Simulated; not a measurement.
**Field-gradient calculation of PbO₂**

The run: field-gradient calculation of PbO₂ (Pbcn, 12 atoms in the cell). Method and program: DFT, PBE, plane-wave PAW, default files, scalar-relativistic, no spin polarisation.

The structure derives from an entry of the Crystallography Open Database. Figures and captions count atoms from 1; the log counts them from 0 in places.

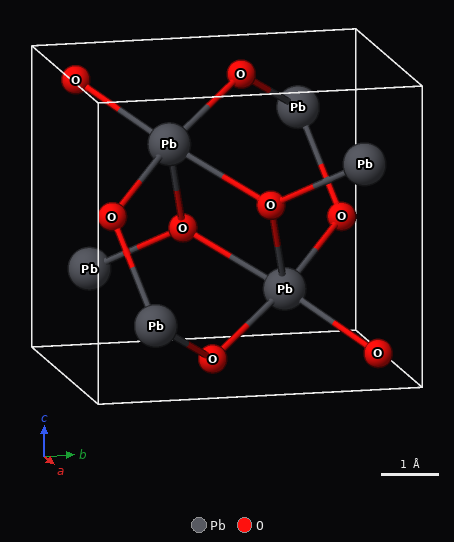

Figure 1. The structure (ball-and-stick view of the cell of the calculation, seen slightly off an axis). Near neighbours in the crystal (not all of them lie inside the picture): Pb has 6 O at 2.17 Å; O has 3 Pb at 2.17 Å.

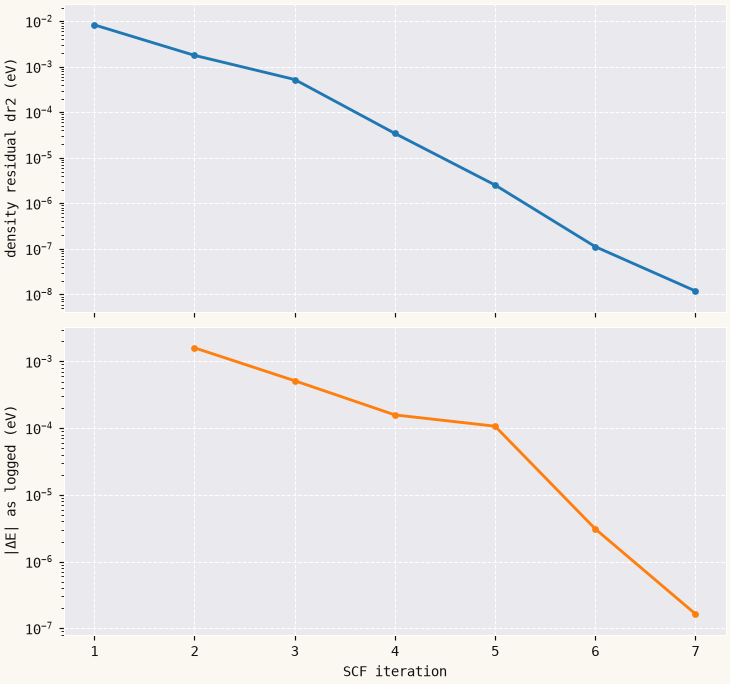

Figure 2. Convergence of the self-consistent field: density residual dr2 and size of the energy change against the SCF iteration. The residual falls at every step.

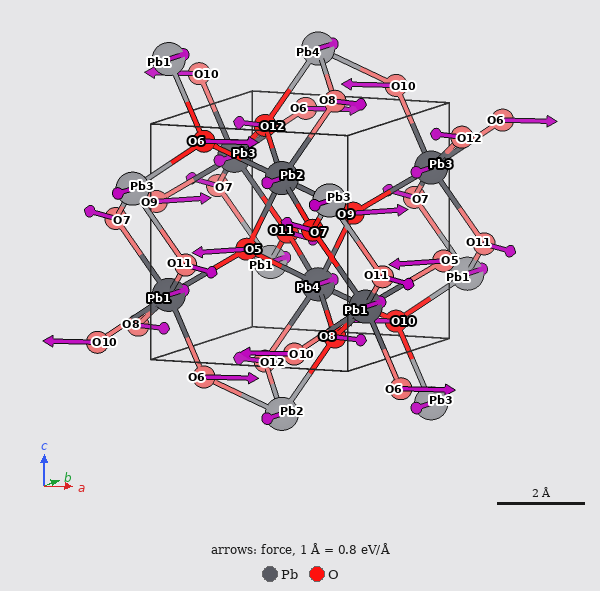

Figure 3. Forces on the atoms as pink arrows (ball-and-stick view of the cell of the calculation, seen slightly off an axis; neighbours outside the cell are drawn fainter; atoms are numbered from 1 in the order of the input). The largest act on all 8 O atoms (1.04 eV/Å); all 4 Pb atoms (0.89 eV/Å). The geometry is not a stationary point of this energy.

The input that produced these results follows, with the program's output.

Input
```yaml
crystal:
  lattice:
    - [4.947, 0.0, 0.0]
    - [0.0, 5.951, 0.0]
    - [0.0, 0.0, 5.497]
  atoms:
    - { symbol: Pb, position: [0.0, 0.178, 0.25] }
    - { symbol: Pb, position: [0.5, 0.322, 0.75] }
    - { symbol: Pb, position: [0.0, 0.822, 0.75] }
    - { symbol: Pb, position: [0.5, 0.678, 0.25] }
    - { symbol: O, position: [0.276, 0.41, 0.425] }
    - { symbol: O, position: [0.224, 0.09, 0.925] }
    - { symbol: O, position: [0.776, 0.09, 0.575] }
    - { symbol: O, position: [0.724, 0.41, 0.075] }
    - { symbol: O, position: [0.724, 0.59, 0.575] }
    - { symbol: O, position: [0.776, 0.91, 0.075] }
    - { symbol: O, position: [0.224, 0.91, 0.425] }
    - { symbol: O, position: [0.276, 0.59, 0.925] }
kpoints:
  mp_grid: { grid: [6, 5, 5] }
scf:
  occupations: { method: fermi_dirac, width: 0.01 }
hamiltonian:
  xc: pbe
  pseudopotentials: { kind: paw }
output:
  forces: true
  stress: true
  populations: true
  efg: { quadrupole_moments_barn: { O: -0.02558 }, contact_densities: true }
```

Run as:
```bash
dft run input.yaml --threads 1 --pin off --max-ram 3072MiB --backend cpu --events-out ev --progress --plain --runs-dir out
```

Log
```
Pb: output.efg is read without spin–orbit coupling, which moves field gradients at and beside such atoms by some per cent and up to a factor of two; PAW files take it under magnetization.noncollinear and magnetization.spin_orbit
Engine: dft, aarch64-unknown-linux-gnu
Pseudopotentials: kind: paw
Pseudopotential: Pb, paw, valence charge 14, recommended cutoff 420 eV (normal), Pb.paw
Pseudopotential: O, paw, valence charge 6, recommended cutoff 420 eV (normal), O.paw
Functional definition: PBE
  parameter kappa = 0.804
  parameter beta = 0.06672455060314922
  exchange = pbe_x(kappa = kappa, mu = beta*pi^2/3)
  correlation = pbe_c(beta = beta)
Crystal: 12 atoms, lattice volume = 161.829 Å³
Basis set: ecut = 420 eV, 3173 PW (Γ), exchange–correlation on 72×80×80 points (8 copies of the dense FFT grid, shifted against one another)
Bands: 64, of which v1, the nominal top of the filled ones, is band 52 counted from 1 (51 counted from 0)
Symmetry: 8 space group operations
Space group: Pbcn (ITA 60), of the structure as read, at distance tolerance 5.4e-5 Å
k-points: 36 of 150
Non-local potential: Pb, projectors of the file, l = 0: 2, l = 1: 2, l = 2: 2, l = 3: 2
Non-local potential: O, projectors of the file, l = 0: 2, l = 1: 2, l = 2: 1
PAW form: soft (Blöchl's): semilocal exchange-correlation on the pseudo side does not see the compensation charge
PAW one-centre angular grid: Pb, 590 points (default); XC on 64 Gauss nodes
PAW one-centre angular grid: O, 110 points (default); XC on 64 Gauss nodes
Initial density: superposition of atomic densities (neutral atoms: chi_scale 0, normalization atom), corrected by the library's trained network
Initial wavefunctions: pseudopotential atomic-orbital guess
Functional: x = pbe(κ = 0.804, μ = 0.2195149727645171), c = pbe(β = 0.06672455060314922)
SCF iter   1: F=—  HF=-52154.326215 eV  |F-HF|=—  |Δ(HF+E_count)|=         —  Δρ=3.03e-3  dr2=8.32e-3  ethr=1.77e-3  ⟨swp⟩=7.8  Hψ=10971  notcnv=0  defer=27
preconditioner: auto → Resta (q_TF=auto, 2.534 Å⁻¹)  ε∞=4.3  [insulator: Δε(μ)=0.069 eV  Ē_g=16.431 eV  σ=0.010 eV  W_gap=0.90  n_scr=42 (ndim 8)  ℏωp=29.8 eV  f_vac=0.042  D(μ)=0.24/eV (n_scr^D=0)  ε∞_Penn≈4.3]
SCF iter   2: F=—  HF=-52154.324612 eV  |F-HF|=—  |Δ(HF+E_count)|=   1.60e-3  Δρ=1.47e-3  dr2=1.78e-3  ethr=8.00e-6  ⟨swp⟩=3.1  Hψ=5226  notcnv=0  defer=285
SCF iter   3: F=—  HF=-52154.325127 eV  |F-HF|=—  |Δ(HF+E_count)|=   5.14e-4  Δρ=6.21e-4  dr2=5.25e-4  ethr=1.71e-6  ⟨swp⟩=2.3  Hψ=3287  notcnv=0  defer=285
SCF iter   4: F=—  HF=-52154.325285 eV  |F-HF|=—  |Δ(HF+E_count)|=   1.58e-4  Δρ=1.43e-4  dr2=3.44e-5  ethr=5.05e-7  ⟨swp⟩=2.1  Hψ=2950  notcnv=0  defer=285
SCF iter   5: F=—  HF=-52154.325178 eV  |F-HF|=—  |Δ(HF+E_count)|=   1.07e-4  Δρ=3.97e-5  dr2=2.53e-6  ethr=3.31e-8  ⟨swp⟩=2.3  Hψ=3949  notcnv=0  defer=285
SCF iter   6: F=—  HF=-52154.325181 eV  |F-HF|=—  |Δ(HF+E_count)|=   3.09e-6  Δρ=7.65e-6  dr2=1.12e-7  ethr=2.44e-9  ⟨swp⟩=2.3  Hψ=3956  notcnv=0  defer=285
SCF iter   7: F=-52154.325181 eV  HF=-52154.325181 eV  |F-HF|=1.46e-8  |Δ(HF+E_count)|=   1.64e-7  Δρ=2.43e-6  dr2=1.19e-8  ethr=9.62e-11  ⟨swp⟩=12.7  Hψ=11860  notcnv=0
SCF 1 converged in 7 iterations: F = -52154.325181 eV  dr2 = 1.19e-8
  greatest PAW one-centre occupation: 0.987 electrons in one spin orbital (limit 2), on the Pb atom at site 3 (counted from 0), in its partial waves of l = 2
SCF converged after 7 iterations
Free energy (F): -52154.325181 eV
Harris-Foulkes:  -52154.325181 eV  (|F-HF|=1.46e-8)
Internal energy: -52154.325023 eV  (E = F + TS)
E sigma→0 (E₀):  -52154.325102 eV
Entropy (-TS):   -0.000158 eV (-0.013 meV/atom)
Fermi energy:    8.535725 eV
--- Per-component energies (eV) ---
  E_band       = -93.457012
  E_kinetic    = 2570.658798
  E_local      = -6561.506441  (includes V_loc(G=0)·N_el)
  E_nonlocal   = 1809.587911
  E_hartree    = 2527.550868
  E_xc         = -1454.887701
  E_vxc        = -1262.663190  (∫ρ·V_xc dr)
  E_paw        = -42938.292267  (= ΣΔE_a)
  E_vpaw       = -1704.655983  (= ΣTr[D̂ρ^β])
  E_aug_tail   = 0.019515  (compensation charges beyond the density's cutoff)
  E_ewald      = -8107.455707
  E_smearing   = -0.000158  (= −TS)
  E_closure    = 0.000000  (closes the sum)
  Σ components = -52154.325181   (vs F -52154.325181, Δ=0.00e0)
--- Forces (eV/Å), atoms counted from 1 ---
  atom   1  Pb     0.00000000     0.89398370     0.00000000
  atom   2  Pb    -0.00000000    -0.89398370    -0.00000000
  atom   3  Pb     0.00000000    -0.89398370     0.00000000
  atom   4  Pb     0.00000000     0.89398370    -0.00000000
  atom   5  O     -0.88010125    -0.54773692    -0.04791478
  atom   6  O      0.88010125     0.54773692    -0.04791478
  atom   7  O     -0.88010125     0.54773692     0.04791478
  atom   8  O      0.88010125    -0.54773692     0.04791478
  atom   9  O      0.88010125     0.54773692     0.04791478
  atom  10  O     -0.88010125    -0.54773692     0.04791478
  atom  11  O      0.88010125    -0.54773692    -0.04791478
  atom  12  O     -0.88010125     0.54773692    -0.04791478
  max |Σ_I F_I| component: 1.11e-16 eV/Å
--- Stress (GPa, compression-positive) ---
       11.023712       0.000000       0.000000
        0.000000       8.700580       0.000000
        0.000000       0.000000      10.154586
  P = ⅓ Tr σ = 9.9596 GPa (99.596 kbar)
--- PAW observables at the nuclei: V_zz in 10²¹ V/m², potentials from the cell's mean, atoms counted from 1 ---
  atom   1  Pb V_zz =    -5.946962   η = 0.4177   by run symmetry: allowed
            electrostatic potential = -17480.965218 V   contact ρ = 16531434.616635 e/Å³
  atom   2  Pb V_zz =    -5.946962   η = 0.4177   by run symmetry: allowed
            electrostatic potential = -17480.965218 V   contact ρ = 16531434.616635 e/Å³
  atom   3  Pb V_zz =    -5.946962   η = 0.4177   by run symmetry: allowed
            electrostatic potential = -17480.965218 V   contact ρ = 16531434.616635 e/Å³
  atom   4  Pb V_zz =    -5.946962   η = 0.4177   by run symmetry: allowed
            electrostatic potential = -17480.965218 V   contact ρ = 16531434.616635 e/Å³
  atom   5  O  V_zz =   -11.918326   η = 0.3608   by run symmetry: allowed   C_q = +7.3717 MHz
            electrostatic potential = -627.844869 V   contact ρ = 2159.704989 e/Å³
  atom   6  O  V_zz =   -11.918326   η = 0.3608   by run symmetry: allowed   C_q = +7.3717 MHz
            electrostatic potential = -627.844869 V   contact ρ = 2159.704989 e/Å³
  atom   7  O  V_zz =   -11.918326   η = 0.3608   by run symmetry: allowed   C_q = +7.3717 MHz
            electrostatic potential = -627.844869 V   contact ρ = 2159.704989 e/Å³
  atom   8  O  V_zz =   -11.918326   η = 0.3608   by run symmetry: allowed   C_q = +7.3717 MHz
            electrostatic potential = -627.844869 V   contact ρ = 2159.704989 e/Å³
  atom   9  O  V_zz =   -11.918326   η = 0.3608   by run symmetry: allowed   C_q = +7.3717 MHz
            electrostatic potential = -627.844869 V   contact ρ = 2159.704989 e/Å³
  atom  10  O  V_zz =   -11.918326   η = 0.3608   by run symmetry: allowed   C_q = +7.3717 MHz
            electrostatic potential = -627.844869 V   contact ρ = 2159.704989 e/Å³
  atom  11  O  V_zz =   -11.918326   η = 0.3608   by run symmetry: allowed   C_q = +7.3717 MHz
            electrostatic potential = -627.844869 V   contact ρ = 2159.704989 e/Å³
  atom  12  O  V_zz =   -11.918326   η = 0.3608   by run symmetry: allowed   C_q = +7.3717 MHz
            electrostatic potential = -627.844869 V   contact ρ = 2159.704989 e/Å³
--- Band table (eV; the first three rows and the last of 36) ---
  k-point 0: bands = ["-9.7363", "-9.3447", "-9.2971", "-9.0743", "-8.9376", "-8.4250", "-8.4062", "-8.0041", "-6.7120", "-6.5950", "-6.5726", "-6.5724", "-6.5336", "-6.4626", "-6.3919", "-6.3254", "-6.3083", "-6.2923", "-6.2734", "-6.2598", "-6.2508", "-6.1949", "-6.1834", "-6.0003", "-5.8019", "-4.4941", "-4.4383", "-4.2929", "0.7232", "1.0756", "1.3906", "4.1829", "4.4761", "4.6364", "4.8513", "5.8363", "5.9141", "6.3430", "6.6521", "6.8194", "6.8367", "7.0475", "7.2886", "7.4617", "7.6443", "7.8313", "8.0265", "8.0735", "8.2709", "8.3683", "8.3707", "8.3776", "8.5554", "12.6402", "12.7540", "12.7656", "14.9038", "15.9590", "16.3828", "17.5646", "18.0884", "18.4444", "18.5231", "19.0650"]
  k-point 1: bands = ["-9.6410", "-9.3487", "-9.2871", "-9.2711", "-8.6501", "-8.5415", "-8.3103", "-8.2216", "-6.7075", "-6.5918", "-6.5733", "-6.5456", "-6.4459", "-6.4450", "-6.4060", "-6.3747", "-6.3123", "-6.2770", "-6.2686", "-6.2659", "-6.2632", "-6.2080", "-6.0605", "-6.0468", "-5.9428", "-4.4523", "-4.4407", "-4.3640", "0.7913", "1.0769", "1.6978", "4.2297", "4.7443", "4.7599", "4.7699", "5.2935", "5.3682", "6.0206", "6.1428", "6.6125", "7.0188", "7.4900", "7.5023", "7.7777", "7.7858", "7.8102", "7.8949", "8.1324", "8.3105", "8.3789", "8.3830", "8.4708", "9.0133", "12.3603", "12.7027", "12.7263", "15.3972", "15.9098", "15.9440", "17.5537", "17.6237", "18.1858", "18.4504", "19.1260"]
  k-point 2: bands = ["-9.4164", "-9.4024", "-9.3929", "-9.1974", "-8.7448", "-8.5853", "-8.3166", "-8.1915", "-6.6830", "-6.6363", "-6.5989", "-6.5901", "-6.4572", "-6.4080", "-6.4068", "-6.3890", "-6.3328", "-6.3165", "-6.3104", "-6.3007", "-6.2517", "-6.2371", "-6.1035", "-6.0872", "-5.5104", "-4.9001", "-4.3381", "-4.2938", "0.9383", "1.0484", "2.5728", "3.8604", "4.3563", "4.5718", "5.0420", "5.1030", "5.2646", "5.3485", "5.9898", "6.8183", "6.9866", "7.0655", "7.6489", "7.7391", "7.9227", "8.0157", "8.2082", "8.2253", "8.2523", "8.3506", "8.4108", "8.4513", "10.3462", "11.5465", "12.6200", "12.6519", "15.8097", "16.0881", "16.4859", "16.5523", "16.6527", "17.8530", "18.9900", "19.4085"]
  k-point 35: bands = ["-9.4090", "-9.4090", "-9.2644", "-9.2644", "-8.6231", "-8.6231", "-8.3529", "-8.3529", "-6.6063", "-6.6063", "-6.5422", "-6.5422", "-6.3647", "-6.3647", "-6.3243", "-6.3243", "-6.2989", "-6.2989", "-6.2800", "-6.2800", "-6.2315", "-6.2315", "-6.1168", "-6.1168", "-5.1944", "-5.1944", "-4.8196", "-4.8196", "1.8409", "1.8409", "2.3047", "2.3047", "4.8743", "4.8743", "5.2619", "5.2619", "5.7252", "5.7252", "6.0503", "6.0503", "6.9312", "6.9312", "7.2773", "7.2773", "7.8828", "7.8828", "8.0309", "8.0309", "8.2426", "8.2426", "8.3364", "8.3364", "11.6948", "11.6948", "12.1117", "12.1117", "16.1752", "16.1752", "16.5769", "16.5769", "18.5101", "18.5101", "18.7862", "18.7862"]
--- Löwdin populations: 12 sites ---
  site symbol       q [e]
     0     Pb     12.4149
     1     Pb     12.4149
     2     Pb     12.4149
     3     Pb     12.4149
     4      O      6.7178
     5      O      6.7178
     6      O      6.7178
     7      O      6.7178
     8      O      6.7178
     9      O      6.7178
    10      O      6.7178
    11      O      6.7178
  spilling = 0.005746 (of n_electrons = 104.000000)
```

File populations.tsv
```
# site	symbol	l	j	q
# orbitals = lowdin
# n_electrons = 104.000000
# spilling = 0.005746
0	Pb	0_6S	-	1.111490
0	Pb	1_6P	-	1.318151
0	Pb	2_5D	-	9.985275
1	Pb	0_6S	-	1.111490
1	Pb	1_6P	-	1.318151
1	Pb	2_5D	-	9.985275
2	Pb	0_6S	-	1.111490
2	Pb	1_6P	-	1.318151
2	Pb	2_5D	-	9.985275
3	Pb	0_6S	-	1.111490
3	Pb	1_6P	-	1.318151
3	Pb	2_5D	-	9.985275
4	O	0_2S	-	1.774930
4	O	1_2P	-	4.942913
5	O	0_2S	-	1.774930
5	O	1_2P	-	4.942913
6	O	0_2S	-	1.774930
6	O	1_2P	-	4.942913
7	O	0_2S	-	1.774930
7	O	1_2P	-	4.942913
8	O	0_2S	-	1.774930
8	O	1_2P	-	4.942913
9	O	0_2S	-	1.774930
9	O	1_2P	-	4.942913
10	O	0_2S	-	1.774930
10	O	1_2P	-	4.942913
11	O	0_2S	-	1.774930
11	O	1_2P	-	4.942913
```

Key numbers

- outcome: converged
- space group (tolerance 0.01 Å): Pbcn (60)
- electrons treated: 104
- free energy: −52154.3252 eV
- Fermi energy: 8.536 eV
- pressure: 9.96 GPa
- field gradient V_zz (10²¹ V/m²): Pb −5.95, Pb −5.95, Pb −5.95, Pb −5.95, O −11.92, O −11.92, O −11.92, O −11.92 (the first 8 of 12 sites)
- largest force (length of the vector): 1.038 eV/Å
- hardware: 1 thread of Arm Neoverse V2, 24 GiB of memory available, shared host
- wall time: 28 s
- peak memory: 0.59 GiB

Remarks

Warnings of the run: the field gradients leave out spin–orbit coupling. Spin–orbit coupling is left out, which matters for Pb. The cell is under a pressure of 10.0 GPa at this level, so it is not at its equilibrium volume.
